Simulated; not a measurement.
# Neighbours in Ni₂SiO₄, shell by shell

Ni₂SiO₄ (space group Fd3̄m, No. 227), a = 8.124 Å. This is the relaxed structure, by PBE.

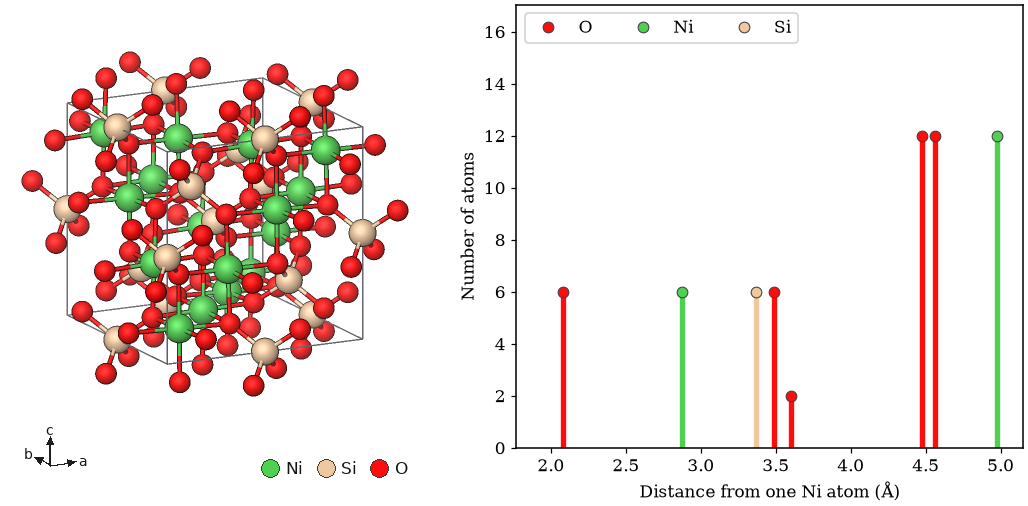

Counting outward from one Ni, the atoms come in shells: 6 O at 2.08 Å, 6 Ni at 2.87 Å, 6 Si at 3.37 Å and 6 O at 3.49 Å. These are the distances at which a pair distribution function of the crystal peaks. The nearest other Ni atoms lie 2.87 Å away, 1.38 times as far as the first shell.

| distance (Å) | element | atoms |
| --- | --- | --- |
| 2.082 | O | 6 |
| 2.872 | Ni | 6 |
| 3.368 | Si | 6 |
| 3.490 | O | 6 |
| 3.604 | O | 2 |
| 4.475 | O | 12 |
| 4.565 | O | 12 |
| 4.975 | Ni | 12 |

Measured cost: 39 s on 4 threads of Arm Neoverse V1, shared host (cell relaxation, PBE, spin-polarised, SiNi2O4, 14 atoms, k-mesh 4×4×4, cutoff 420 eV).
